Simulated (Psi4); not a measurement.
# NH (imidogen) at UMP2/aug-cc-pVTZ

Aim: the vertical ionisation energy of NH (imidogen) at UMP2/aug-cc-pVTZ, from 2 runs. 

The results are computed with Psi4 1.11.

**What is known from experiment.**

Q: What is the bond length?
A: The isotope-independent Born–Oppenheimer equilibrium distance is 103.606721 ± 0.000013 pm, derived from a Dunham analysis of rotational and ro-vibrational data for NH, ¹⁵NH, ND and ¹⁵ND [1].

Q: What are the rotational constants of ¹⁵ND?
A: Millimetre and submillimetre-wave spectroscopy of a discharge in ¹⁵N₂, D₂ and argon, in a cell cooled by liquid nitrogen, gives B₀ = 261083.4809 ± 0.0096 MHz and B₁ = 253597.797 ± 0.024 MHz, with 1σ statistical errors [1]. Zero-point motion places B₀ about 1.4 % below the equilibrium constant, as half the step from B₀ to B₁ shows.

Q: How large is the spin-spin splitting?
A: For ¹⁵ND in v = 0, the same spectra give the electron spin-spin parameter λ₀ = 27544.852 ± 0.022 MHz [1]; the zero-field splitting D is 2λ.

Q: What are the hyperfine constants?
A: In v = 0 of ¹⁵ND, the Fermi contact constants b_F are −26.519 ± 0.020 MHz for ¹⁵N and −10.062 ± 0.021 MHz for D, and the dipolar constants c are 95.154 ± 0.056 MHz and 14.236 ± 0.078 MHz [1]. The deuterium quadrupole coupling eQq is 0.271 ± 0.093 MHz [1], so its 1σ error is about a third of the value.

Q: Where does NH emit?
A: A peak at 336.0 nm in the optical emission of an Ar/H₂/N₂ hollow cathode discharge is attributed, with reference to earlier work, to the A ³Π–X ³Σ⁻ band [2]. It is the position of an emission band, not a vertical excitation energy.

Sources

[1] "The rotational spectrum of $^{15}$ND. Isotopic-independent Dunham-type analysis of the imidogen radical" (2018, arXiv:1811.02370)
[2] "Generation of Ammonia in a Pulsed Hollow Cathode Discharge Operated in an Ar/H2/N2 Gas Mixture Detected by Fourier Transform Infrared" (2024, doi:10.1021/acssuschemeng.4c08054)

This is context; the session makes no direct comparison.

### 1 The molecule

NH: 2 atoms, total charge 0, spin state triplet. As SMILES, `[NH]`. Geometry: the measured bond length.

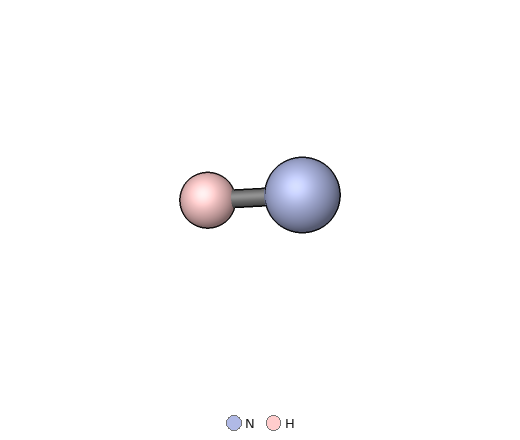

The structure, seen from a chosen angle (nitrogen light blue, hydrogen pink).

### 2 The energy at UMP2/aug-cc-pVTZ

Contents of job.py:

```python
import psi4

psi4.set_memory('1600 MB')
psi4.set_num_threads(1)
psi4.set_output_file('hn.out', False)

geom = psi4.geometry("""
0 3
N      0.00000000     0.00000000     0.00000000
H      0.00000000     0.00000000     1.95815311
units bohr
symmetry c1
no_reorient
no_com
""")

options = {'reference': 'uhf', 'puream': True, 'e_convergence': 1e-09, 'd_convergence': 1e-08, 'scf_type': 'pk', 'num_frozen_docc': 1, 'mp2_type': 'conv', 'maxiter': 100}
psi4.set_options(options)

e_tot = psi4.energy('mp2/aug-cc-pVTZ', molecule=geom)
print(f'total energy {e_tot:.8f} hartree = {e_tot * 27.211386:.5f} eV')
```

Run with:

```
$ python job.py
```

hn.out:

```text
[...]
  Running in c1 symmetry.
[...]
  Nuclear repulsion =    3.574797069877748
[...]
  Multiplicity = 3
[...]
  Nalpha       = 5
  Nbeta        = 3
[...]
    Number of basis functions: 69
[...]
   @UHF iter   1:   -54.96278360159724   -9.01232e-01   2.39967e-03 ADIIS/DIIS
[...]
   @UHF iter  11:   -54.98255614350648   -1.48432e-11   7.24181e-09 DIIS
[...]
   @S^2 Observed:                2.016560720E+00
[...]
    Orbital Energies [Eh]
    ---------------------
    Alpha Occupied:
       1A    -15.640413     2A     -1.173833     3A     -0.586794
       4A     -0.546824     5A     -0.546824
    Alpha Virtual:
       6A      0.029415     7A      0.126017     8A      0.126017
       9A      0.126426    10A      0.161215    11A      0.238288
      12A      0.263028    13A      0.263028    14A      0.413774
      15A      0.449654    16A      0.449654    17A      0.504574
      18A      0.555986    19A      0.555986    20A      0.746588
      21A      0.746588    22A      0.766465    23A      0.797515
      24A      0.911462    25A      0.911462    26A      0.946308
[...]
  @UHF Final Energy:   -54.98255614350648
   => Energetics <=
    Nuclear Repulsion Energy =              3.5747970698777483
    One-Electron Energy =                 -81.6099409697144438
    Two-Electron Energy =                  23.0525877563302153
    Total Energy =                        -54.9825561435064856
  UHF NO Occupations:
  HONO-2 :    3  A 1.9938606
  HONO-1 :    4  A 1.0000000
[...]
 Multipole Moments:
 ------------------------------------------------------------------------------------
     Multipole            Electronic (a.u.)      Nuclear  (a.u.)        Total (a.u.)
 ------------------------------------------------------------------------------------
 L = 1.  Multiply by 2.5417464519 to convert [e a0] to [Debye]
 Dipole X            :         -0.0000000            0.0000000           -0.0000000
 Dipole Y            :         -0.0000000            0.0000000           -0.0000000
 Dipole Z            :         -1.3146573            1.9581531            0.6434958
 Magnitude           :                                                    0.6434958
[...]
	SCS-MP2 Total Energy (a.u.)        :   -55.12128803825441
	SOS-MP2 Total Energy (a.u.)        :   -55.12090085279796
	SCSN-MP2 Total Energy (a.u.)       :   -55.04078971849030
[...]
	SOS-PI-MP2 Total Energy (a.u.)     :   -55.13154275351269
[...]
	MP2 Total Energy (a.u.)            :   -55.12206240916731
[...]
```

On the terminal:

```text
total energy -55.12206241 hartree = -1499.94772 eV
```

Wall time 1.7 s (1 thread of Intel Xeon 6975P-C (Granite Rapids), shared host); peak memory 0.3 GiB.

### 3 The doublet cation, same level

Contents of hn.in:

```
memory 1.6 GB

molecule {
  1 2
  N      0.00000000     0.00000000     0.00000000
  H      0.00000000     0.00000000     1.95815311
  units au
  symmetry c1
  no_reorient
  no_com
}

set {
  basis           aug-cc-pVTZ
  reference       uhf
  puream          true
  e_convergence   1e-09
  d_convergence   1e-08
  scf_type        pk
  num_frozen_docc 1
  mp2_type        conv
  maxiter         100
}

energy_value = energy("mp2")
print_variables()
```

Run with:

```
$ psi4 -n 1 hn.in hn.out
```

hn.out:

```text
[...]
  Running in c1 symmetry.
[...]
  Nuclear repulsion =    3.574797069877748
[...]
  Multiplicity = 2
[...]
  Nalpha       = 4
  Nbeta        = 3
[...]
    Number of basis functions: 69
[...]
   @UHF iter   1:   -54.43086812694300   -3.69317e-01   5.10567e-03 DIIS/ADIIS
[...]
   @UHF iter  10:   -54.51023075446388   -8.57625e-12   9.08940e-09 DIIS
[...]
   @S^2 Observed:                7.566718035E-01
[...]
    Orbital Energies [Eh]
    ---------------------
    Alpha Occupied:
       1A    -16.210324     2A     -1.590320     3A     -1.051354
       4A     -1.039557
    Alpha Virtual:
       5A     -0.410832     6A     -0.162555     7A     -0.075511
       8A     -0.071501     9A     -0.063956    10A     -0.039861
      11A      0.002298    12A      0.037094    13A      0.038005
      14A      0.163685    15A      0.166042    16A      0.170050
      17A      0.239712    18A      0.284165    19A      0.288497
      20A      0.418003    21A      0.459466    22A      0.460416
      23A      0.478495    24A      0.617518    25A      0.617520
[...]
  @UHF Final Energy:   -54.51023075446388
   => Energetics <=
    Nuclear Repulsion Energy =              3.5747970698777483
    One-Electron Energy =                 -77.6428324000115708
    Two-Electron Energy =                  19.5578045756699517
    Total Energy =                        -54.5102307544638762
  UHF NO Occupations:
  HONO-2 :    2  A 1.9994537
  HONO-1 :    3  A 1.9972078
[...]
 Multipole Moments:
 ------------------------------------------------------------------------------------
     Multipole            Electronic (a.u.)      Nuclear  (a.u.)        Total (a.u.)
 ------------------------------------------------------------------------------------
 L = 1.  Multiply by 2.5417464519 to convert [e a0] to [Debye]
 Dipole X            :         -0.0000000            0.0000000           -0.0000000
 Dipole Y            :         -0.0000000            0.0000000           -0.0000000
 Dipole Z            :         -1.0120812            1.9581531            0.9460719
 Magnitude           :                                                    0.9460719
[...]
	SCS-MP2 Total Energy (a.u.)        :   -54.63017337838812
	SOS-MP2 Total Energy (a.u.)        :   -54.62466133238822
	SCSN-MP2 Total Energy (a.u.)       :   -54.53933435734335
[...]
	SOS-PI-MP2 Total Energy (a.u.)     :   -54.64373309537562
[...]
	MP2 Total Energy (a.u.)            :   -54.62212570740054
[...]
```

Wall time 1.7 s (1 thread of Intel Xeon 6975P-C (Granite Rapids), shared host); peak memory 0.3 GiB.

### 4 Outcome

At UMP2/aug-cc-pVTZ, 1 core orbital frozen:

| quantity | value |
| --- | --- |
| triplet NH: total energy | -55.12206 Eh |
| triplet NH: HOMO energy (Hartree–Fock orbitals) (highest over α and β) | -13.83 eV |
| triplet NH: LUMO energy (Hartree–Fock orbitals) (lowest over α and β) | 0.80 eV |
| triplet NH: correlation energy (1 core orbital frozen) | -139.5 mEh |
| triplet NH: ⟨S²⟩ of the reference determinant | 2.017 |
| doublet cation: total energy | -54.62213 Eh |
| doublet cation: HOMO energy (Hartree–Fock orbitals) (highest over α and β) | -27.43 eV |
| doublet cation: LUMO energy (Hartree–Fock orbitals) (lowest over α and β) | -11.18 eV |
| doublet cation: correlation energy (1 core orbital frozen) | -111.9 mEh |
| doublet cation: ⟨S²⟩ of the reference determinant | 0.757 |
| vertical ionisation energy (to the doublet cation) | 13.604 eV |

In words: Removing an electron at fixed nuclei costs 13.60 eV (314 kcal/mol).
